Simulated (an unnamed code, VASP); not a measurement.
**LaS in two plane-wave programs**

Wanted: the spread between two codes on one cell, functional and k mesh.

Main program and level: unnamed code; plane waves, with VASP 6.6.1 beside it; relaxation of cell and atoms at r2SCAN.

### 1. Set-up

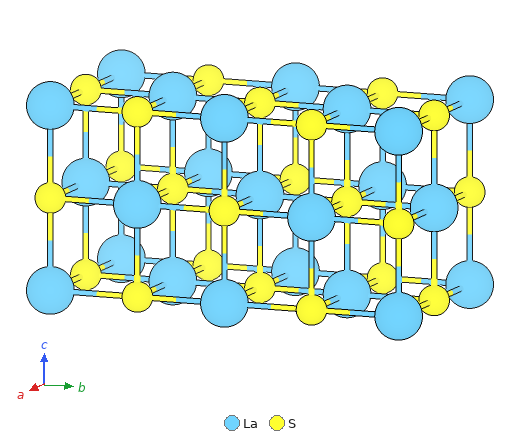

The starting structure, seen slightly off an axis (lanthanum blue, sulfur yellow). 1×2×1 cells are drawn. This picture shows the conventional cell, with its axes. Some periodic images of atoms are drawn too.

As a file:

```cif
data_structure
_symmetry_space_group_name_H-M 'P 1'
_symmetry_Int_Tables_number 1
_cell_length_a 4.1394
_cell_length_b 4.1394
_cell_length_c 4.1394
_cell_angle_alpha 60.000
_cell_angle_beta 60.000
_cell_angle_gamma 60.000
_cell_volume 50.15
loop_
_atom_site_label
_atom_site_type_symbol
_atom_site_fract_x
_atom_site_fract_y
_atom_site_fract_z
_atom_site_occupancy
La1 La 0.00000 0.00000 0.00000 1
S2 S 0.50000 0.50000 0.50000 1
```

### 2. VASP: relaxation of cell and atoms, r2SCAN

The relaxed volume is the usual yardstick between codes: its relative difference is about their pressure difference at one cell divided by the bulk modulus.

Lines of VASP's logs that name or quote its potential files are left out.

Input file INCAR:

```
SYSTEM = LaS
PREC = Accurate
ENCUT = 520
EDIFF = 1E-06
NELM = 100
ISMEAR = -1
SIGMA = 0.05
LREAL = .FALSE.
ALGO = Normal
METAGGA = R2SCAN
LASPH = .TRUE.
NBANDS = 14
LORBIT = 11
LWAVE = .FALSE.
LCHARG = .FALSE.
KPAR = 2
IBRION = 2
NSW = 60
ISIF = 3
EDIFFG = -0.01
```

Input file POSCAR:

```
LaS
1.0
    0.0000000000      2.9270000000      2.9270000000
    2.9270000000      0.0000000000      2.9270000000
    2.9270000000      2.9270000000      0.0000000000
La S
1 1
Direct
    0.0000000000      0.0000000000      0.0000000000
    0.5000000000      0.5000000000      0.5000000000
```

Input file KPOINTS:

```
Automatic mesh
0
Gamma
8 8 8
0 0 0
```

Potentials, in the order of the species: La and S (PBE family, release 64).

The run is started by

```
> mpirun -np 2 vasp_std
```

Numbers of over 12 decimals in the logs are rounded to 6 here.

Output:

```text
[banner, memory and clock lines left out]
running    2 mpi-ranks, on    1 nodes
 distrk:  each k-point on    1 cores,    2 groups
 distr:  one band on    1 cores,    1 groups

 POSCAR found type information on POSCAR LaS
 POSCAR found :  2 types and       2 ions
|                                                                             |
|               ----> ADVICE to this user running VASP <----                  |
|                                                                             |
|     You enforced a specific xc type in the INCAR file but a different       |
|     [... a line on the potential file left out ...]
|     I HOPE YOU KNOW WHAT YOU ARE DOING!                                     |
|                                                                             |

 LDA part: xc-table for (None), standard interpolation
 POSCAR, INCAR and KPOINTS ok, starting setup
 FFT: planning ... GRIDC
 FFT: planning ... GRID_SOFT
 FFT: planning ... GRID
 WAVECAR not read
 entering main loop
       N       E                     dE             d eps       ncg     rms          rms(c)
DAV:   1     0.118361732635E+03    0.11836E+03   -0.62490E+03   820   0.160E+03
DAV:   2    -0.310151892650E+02   -0.14938E+03   -0.14167E+03  1116   0.242E+02
DAV:   3    -0.463073130335E+02   -0.15292E+02   -0.14854E+02  1274   0.115E+02
DAV:   4    -0.471728105663E+02   -0.86550E+00   -0.74883E+00  1412   0.220E+01
DAV:   5    -0.472222372206E+02   -0.49427E-01   -0.49260E-01  1250   0.422E+00    0.545E+00
DAV:   6    -0.426022299277E+02    0.46200E+01   -0.13138E+00  1296   0.901E+00    0.407E+00
DAV:   7    -0.426302055308E+02   -0.27976E-01   -0.56407E-01  1370   0.523E+00    0.164E+00
DAV:   8    -0.426276814877E+02    0.25240E-02   -0.14669E-01  1384   0.268E+00    0.973E-01
DAV:   9    -0.426310782336E+02   -0.33967E-02   -0.26019E-02  1458   0.120E+00    0.281E-01
DAV:  10    -0.426309551052E+02    0.12313E-03   -0.26318E-03  1432   0.497E-01    0.138E-01
DAV:  11    -0.426314450658E+02   -0.48996E-03   -0.10652E-03  1250   0.340E-01    0.264E-02
DAV:  12    -0.426314295401E+02    0.15526E-04   -0.22169E-04  1394   0.185E-01    0.448E-02
DAV:  13    -0.426314501895E+02   -0.20649E-04   -0.84596E-05  1206   0.777E-02    0.144E-02
DAV:  14    -0.426314541027E+02   -0.39132E-05   -0.21762E-05  1498   0.353E-02    0.902E-03
DAV:  15    -0.426314540728E+02    0.29865E-07   -0.39687E-06  1184   0.157E-02
   1 F= -.42631454E+02 E0= -.42626327E+02  d E =-.426315E+02
 curvature:   0.00 expect dE= 0.000E+00 dE for cont linesearch  0.000E+00
 trial: gam= 0.00000 g(F)=  0.300E-60 g(S)=  0.126E-01 ort = 0.000E+00 (trialstep = 0.100E+01)
 search vector abs. value=  0.126E-01
 bond charge predicted
       N       E                     dE             d eps       ncg     rms          rms(c)
DAV:   1    -0.426843031511E+02   -0.52849E-01   -0.21594E+00  1070   0.136E+01    0.158E+00
DAV:   2    -0.426411187793E+02    0.43184E-01   -0.20128E-01  1404   0.573E+00    0.662E-01
DAV:   3    -0.426317443307E+02    0.93744E-02   -0.45613E-02  1380   0.190E+00    0.265E-01
DAV:   4    -0.426317530357E+02   -0.87050E-05   -0.15586E-03  1272   0.405E-01    0.199E-01
DAV:   5    -0.426317451116E+02    0.79241E-05   -0.83826E-04  1490   0.199E-01    0.689E-02
DAV:   6    -0.426317401635E+02    0.49481E-05   -0.94283E-05  1442   0.889E-02    0.211E-02
DAV:   7    -0.426317480825E+02   -0.79190E-05   -0.41643E-05  1172   0.479E-02    0.209E-02
DAV:   8    -0.426317469717E+02    0.11108E-05   -0.39779E-06  1136   0.199E-02    0.182E-02
DAV:   9    -0.426317451620E+02    0.18097E-05   -0.96781E-06  1218   0.204E-02    0.281E-03
DAV:  10    -0.426317456372E+02   -0.47518E-06   -0.49337E-07   628   0.748E-03
   2 F= -.42631746E+02 E0= -.42626515E+02  d E =-.291564E-03
 trial-energy change:   -0.000292  1 .order   -0.000386   -0.012632    0.011860
 step:   0.5100(harm=  0.5158)  dis= 0.00000  next Energy=   -42.634663 (dE=-0.321E-02)
 bond charge predicted
       N       E                     dE             d eps       ncg     rms          rms(c)
DAV:   1    -0.426471732818E+02   -0.15428E-01   -0.51851E-01  1082   0.681E+00    0.782E-01
DAV:   2    -0.426372901113E+02    0.98832E-02   -0.38227E-02  1360   0.257E+00    0.337E-01
DAV:   3    -0.426345291208E+02    0.27610E-02   -0.13903E-02  1358   0.108E+00    0.169E-01
DAV:   4    -0.426345676093E+02   -0.38489E-04   -0.49114E-04  1424   0.202E-01    0.108E-01
DAV:   5    -0.426346173558E+02   -0.49746E-04   -0.22199E-04  1254   0.110E-01    0.421E-02
DAV:   6    -0.426346352134E+02   -0.17858E-04   -0.63809E-05  1470   0.510E-02    0.135E-02
DAV:   7    -0.426346368548E+02   -0.16414E-05   -0.55283E-06  1210   0.157E-02    0.153E-02
DAV:   8    -0.426346349446E+02    0.19102E-05   -0.14075E-06   982   0.127E-02    0.536E-03
DAV:   9    -0.426346349087E+02    0.35923E-07   -0.29905E-06   948   0.133E-02
   3 F= -.42634635E+02 E0= -.42629456E+02  d E =-.318084E-02
 curvature:  -0.26 expect dE=-0.243E-09 dE for cont linesearch -0.243E-09
 trial: gam= 0.00000 g(F)=  0.163E-58 g(S)=  0.943E-09 ort =-0.345E-05 (trialstep = 0.902E+00)
 search vector abs. value=  0.104E-08
 reached required accuracy - stopping structural energy minimisation
```

From OUTCAR (step 2):

```text
ion  position               nearest neighbor table
   1  0.000  0.000  0.000-   2 2.93   2 2.93   2 2.93   2 2.93   2 2.93   2 2.93
   2  0.500  0.500  0.500-   1 2.93   1 2.93   1 2.93   1 2.93   1 2.93   1 2.93

  LATTYP: Found a face centered cubic cell.
 ALAT       =     5.8540000000

 Subroutine GETGRP returns: Found 48 space group operations
 (whereof 48 operations were pure point group operations)

The static configuration has the point symmetry O_h .

 Found     29 irreducible k-points:

   k-points           NKPTS =     29   k-points in BZ     NKDIM =     29   number of bands    NBANDS=     14

   dimension x,y,z NGX =    32 NGY =   32 NGZ =   32
   dimension x,y,z NGXF=    64 NGYF=   64 NGZF=   64

   ENCUT  =  520.0 eV  38.22 Ry    6.18 a.u.   7.70  7.70  7.70*2*pi/ulx,y,z

   NELECT =      17.0000    total number of electrons

 k-points in reciprocal lattice and weights: Automatic mesh
   0.00000000  0.00000000  0.00000000       0.002
   0.12500000  0.00000000  0.00000000       0.016
   0.25000000  0.00000000  0.00000000       0.016
   0.37500000  0.00000000  0.00000000       0.016
   0.50000000  0.00000000  0.00000000       0.008
   0.12500000  0.12500000  0.00000000       0.012
   0.25000000  0.12500000  0.00000000       0.047
   0.37500000  0.12500000  0.00000000       0.047
   0.50000000  0.12500000  0.00000000       0.047
[...]
-0.37500000  0.50000000  0.12500000       0.023
  -0.25000000  0.50000000  0.25000000       0.012

 average (electrostatic) potential at core
       1-101.3905       2 -86.5409

 E-fermi :   9.0093

 k-point     1 :       0.0000    0.0000    0.0000
  band No.  band energies     occupation
    ...
      4      -8.5669      2.00000
      5      -5.7620      2.00000
      6       5.3081      2.00000
      7       5.3081      2.00000
      8       5.3081      2.00000
      9       9.1837      0.05939
     10       9.1837      0.05939
     11       9.1837      0.05939
     12      10.1908      0.00000
     13      10.1908      0.00000
    ...

 k-point     2 :       0.1250    0.0000    0.0000
  band No.  band energies     occupation
    ...
      4      -8.5745      2.00000
      5      -5.4859      2.00000
      6       4.8308      2.00000
      7       5.0118      2.00000
      8       5.0118      2.00000
      9       9.1435      0.12788
     10       9.4128      0.00063
     11       9.4128      0.00063
     12      10.5447      0.00000
     13      10.5447      0.00000
    ...

 k-point     3 :       0.2500    0.0000    0.0000
  band No.  band energies     occupation
    ...
      4      -8.5926      2.00000
      5      -4.9283      2.00000
      6       3.9122      2.00000
      7       4.4468      2.00000
      8       4.4468      2.00000
      9       9.3100      0.00488
     10       9.9844      0.00000
     11       9.9844      0.00000
     12      10.9134      0.00000
     13      10.9134      0.00000
    ...

  Total       -0.0001141     -0.0001141     -0.0001141      0.0000000      0.0000000     -0.0000000
  in kB       -0.0035904     -0.0035904     -0.0035904      0.0000000      0.0000000     -0.0000000
  external PRESSURE =      -0.0035904 kB  Pullay stress =       0.0000000 kB

  energy-cutoff  :      520.00
  volume of cell :       50.93
      direct lattice vectors                 reciprocal lattice vectors
     0.000000000  2.942043687  2.942043687    -0.169949890  0.169949890  0.169949890
     2.942043687  0.000000000  2.942043687     0.169949890 -0.169949890  0.169949890
     2.942043687  2.942043687 -0.000000000     0.169949890  0.169949890 -0.169949890

 POSITION                                       TOTAL-FORCE (eV/Angst)
 -----------------------------------------------------------------------------------
      0.00000      0.00000      0.00000         0.000000      0.000000      0.000000
      2.94204      2.94204      2.94204        -0.000000     -0.000000     -0.000000
 -----------------------------------------------------------------------------------
    total drift:                                0.000000     -0.000000      0.000000

  FREE ENERGIE OF THE ION-ELECTRON SYSTEM (eV)
  ---------------------------------------------------
  free  energy   TOTEN  =       -42.6346349087 eV

  energy  without entropy=      -42.6242772373  energy(sigma->0) =      -42.62945607

 reached required accuracy - stopping structural energy minimisation

 total charge
# of ion       s       p       d       f       tot
--------------------------------------------------
    1        1.980   5.677   0.711   0.162   8.530
    2        1.311   2.468   0.000   0.000   3.778
--------------------------------------------------
tot          3.291   8.144   0.711   0.162  12.308

[... 3 further parts left out ...]
```

CONTCAR:

```
LaS
   1.00000000000000
     0.0000000000000000    2.9420436867838911    2.9420436867838911
     2.9420436867838911    0.0000000000000000    2.9420436867838911
     2.9420436867838911    2.9420436867838911   -0.0000000000000000
  La              S
     1     1
Direct
     0.0000000000000000    0.0000000000000000    0.0000000000000000
     0.5000000000000000    0.5000000000000000    0.5000000000000000
```

(Continued in part 2 of 2.)

[Lines on the potential files, build, host, timing and source positions are cut from VASP's logs without a mark.]

[Logs are printed without paths, hosts, clocks, repeated set-up lines and the standing remarks that a program may print on its own settings, such as how far it seeks lower states.]

[Hosts, paths, dates, database ids (printed as entryN), source tags and the programs' standing remarks are cut or masked in the printed files.]
